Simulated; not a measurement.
## C₂H₁₀Si₂: single-point calculation

- system: C₂H₁₀Si₂
- method: RKS PBE0-D4/def2-TZVPP

The geometry is the product side of a reaction. The reaction was set up to form C2–H4 and to break Si1–C2 and C3–H4 (atoms counted from 1 in the order of the input); sticks are drawn by distance alone. The geometry comes from this level: PBE0-D4/def2-TZVP.

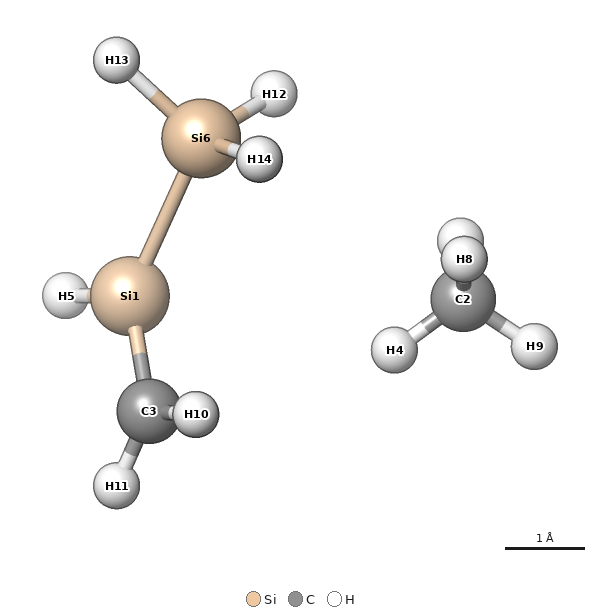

Fig. 1: The structure as given in the input (ball-and-stick view, seen on its broad side; atoms are numbered from 1 in the order of the input).

Input file:
```yaml
crystal:
  periodic: [false, false, false]
  atoms:
    - {symbol: Si, position_ang: [-1.575592, 0.696187, -0.809396]}
    - {symbol: C, position_ang: [2.275088, 0.113175, 0.885779]}
    - {symbol: C, position_ang: [-0.632554, 0.524480, -2.221833]}
    - {symbol: H, position_ang: [1.757973, 0.511178, 0.012675]}
    - {symbol: H, position_ang: [-2.452900, 1.882750, -0.650118]}
    - {symbol: Si, position_ang: [-1.532396, -0.886724, 0.888844]}
    - {symbol: H, position_ang: [1.835639, 0.530174, 1.792066]}
    - {symbol: H, position_ang: [2.180046, -0.972598, 0.903254]}
    - {symbol: H, position_ang: [3.329829, 0.383210, 0.838550]}
    - {symbol: H, position_ang: [0.019046, -0.329626, -2.370170]}
    - {symbol: H, position_ang: [-0.639351, 1.249977, -3.027870]}
    - {symbol: H, position_ang: [-1.060338, -0.281288, 2.161993]}
    - {symbol: H, position_ang: [-2.893211, -1.443133, 1.115057]}
    - {symbol: H, position_ang: [-0.611275, -1.977763, 0.481068]}
basis:
  gaussian: {orbitals: def2-TZVPP}
hamiltonian: {xc: pbe0, dispersion: d4}
output: {orbitals: {seedname: orbitals}}
```

Run as:
```bash
dft run in.yaml --threads 8 --pin off --events-out ev --progress --plain --max-ram 19148MiB
```

Log:
```
Functional definition: PBE0
  name "PBE0"
  cite "Adamo & Barone, J. Chem. Phys. 110, 6158 (1999) doi:10.1063/1.478522"
  cite "Perdew, Burke & Ernzerhof, Phys. Rev. Lett. 77, 3865 (1996) doi:10.1103/PhysRevLett.77.3865"
  parent pbe
  parameter a = 0.25
  parameter kappa = 0.804
  parameter beta = 0.06672455060314922
  exchange = (1 - a)*pbe_x(kappa = kappa, mu = beta*pi^2/3) + a*exact_x
  correlation = pbe_c(beta = beta)
1532 factors; their error is unknown
mean field evaluation 1: about -17969.5530 eV, gradient 7.3e1 eV
mean field evaluation 2: about -17949.3169 eV, gradient 9.8e1 eV
mean field evaluation 4: about -17982.3730 eV, gradient 8.9e0 eV
mean field evaluation 8: about -17982.5596 eV, gradient 1.8e-1 eV
mean field evaluation 16: about -17982.5845 eV, gradient 1.4e-4 eV
mean field -17982.58446818 eV, -660.8477901720 hartree, gradient 3.0e-5 eV, S^2 0.000000; 0 other end points of the search recorded, 0 dependent functions left out
reference -17982.58450873 eV, -660.8477916624 hartree; 25, 25 occupied and 261, 261 virtual orbitals, 1532 factors
Total energy: -17982.81394148 eV, -660.8562231604 hartree
```

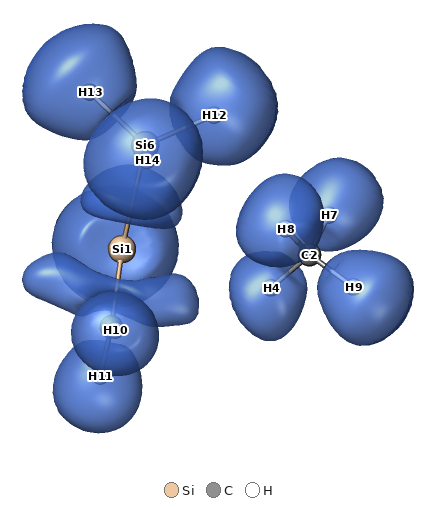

Fig. 2: Isosurface of the electron localisation function at 0.8 (blue), seen at a tilt. Only the valence region is drawn (cores and ρ < 0.01 e/Å³ removed). The ELF exceeds this value in one region between bonded C–Si atoms (shared pairs), one region between bonded Si–Si atoms (shared pairs) and ten regions around hydrogen nuclei. Values along some short contacts: C–Si (1.71 Å): the ELF peaks at about 0.90 between the atoms (a shared electron pair).

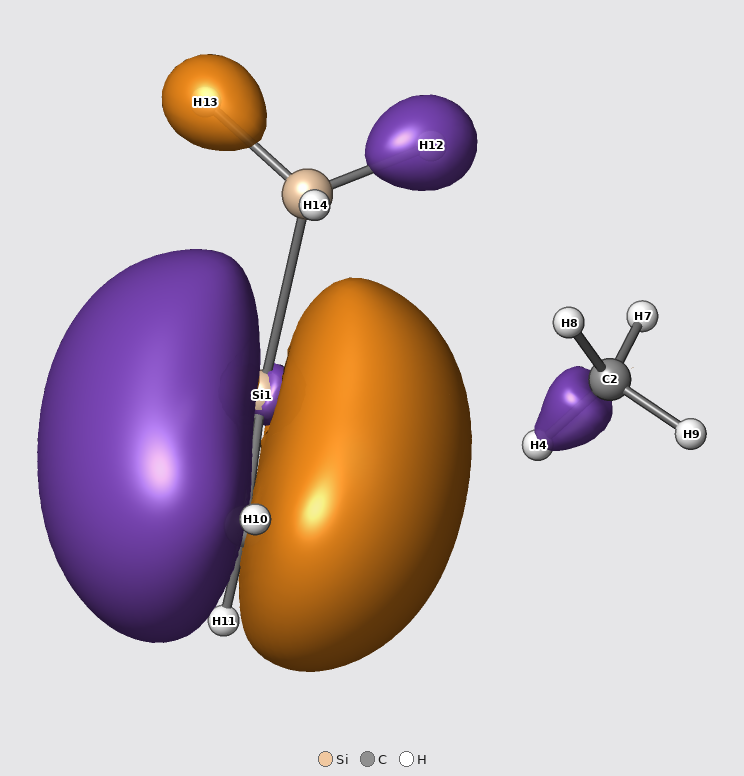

Fig. 3: The HOMO at ±0.06 Å⁻³ᐟ² (orange and purple are the two phases), seen at a tilt. Its energy is −6.61 eV.

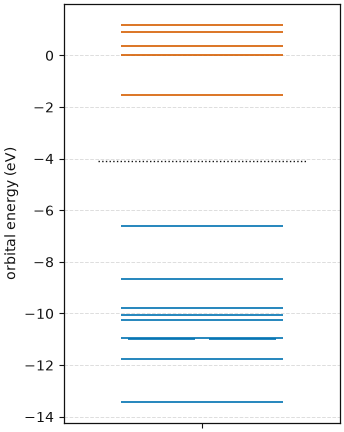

Fig. 4: Orbital energies near the frontier; the dotted line parts filled from empty levels, and levels within 0.02 eV of each other stand side by side. Highest filled −6.61 eV, lowest empty −1.54 eV, 5.07 eV apart.

Key numbers:

- outcome: converged
- total energy: −17982.8139 eV
- mean-field energy: −17982.5845 eV
- dispersion energy: −0.2294 eV
- SCF solution under orbital rotations: stable
- HOMO: −6.61 eV
- LUMO: −1.54 eV
- hardware: 8 threads of Arm Neoverse V2, 23 GiB of memory available, shared host
- wall time: 1.6 s (CPU time 11 s)
- peak memory: 0.74 GiB
